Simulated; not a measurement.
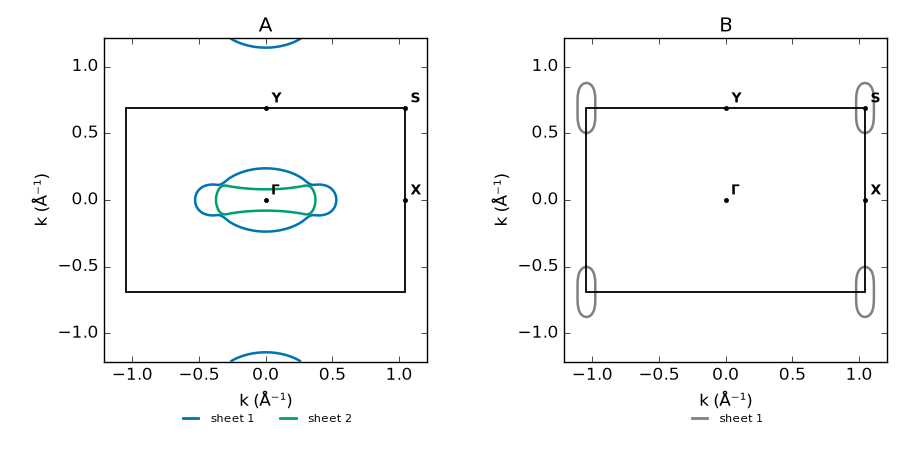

Constant-energy contours of one free-standing Ag2PdO2 layer cut from the bulk crystal (space group of the slab cell Pmmm) near its two band edges (0.10 eV into the valence band, 0.40 eV into the conduction band), in unknown order.

These are results of DFT PBE, scalar-relativistic, plane waves, PAW; levels and slopes on a dense k mesh at the converged density, not measurements. No spin polarisation. k mesh for the levels: 54×36×1. Unrelaxed database geometry (largest force 0.4 eV/Å).

Masses come from a second pass at points close to the extrema; at the energies drawn a band may no longer be parabolic.

**Which panel shows the holes and which the electrons?**

B shows the valence band (holes), A the conduction band (electrons).

**Describe the extrema and the gap.**

Valence band (extrema up to 0.10 eV from the edge): one maximum at S, principal masses 0.16 and 1.31 mₑ. Band 34 forms the valence edge.
Conduction band (extrema up to 0.40 eV from the edge): one minimum at Γ, principal masses 0.54 and 1.16 mₑ; two equivalent minima on the Γ–X line, 0.30 eV above the edge, principal masses 0.51 and 1.97 mₑ. Band 35 forms the conduction edge; band 36 begins 0.31 eV higher (on the Γ–X line).
The gap is indirect, 0.42 eV at this level of theory, which underestimates gaps and can reorder valleys that lie close.

Spin-orbit coupling, left out here, can change the gap, its kind, the place of the band edges and the masses, since the compound holds Ag and Pd.

Time for the whole run: 110 s on 2 threads of Intel(R) Xeon(R) Platinum 8259CL CPU @ 2.50GHz (Skylake/Cascade Lake), on a shared host, peak memory 2.1 GiB.
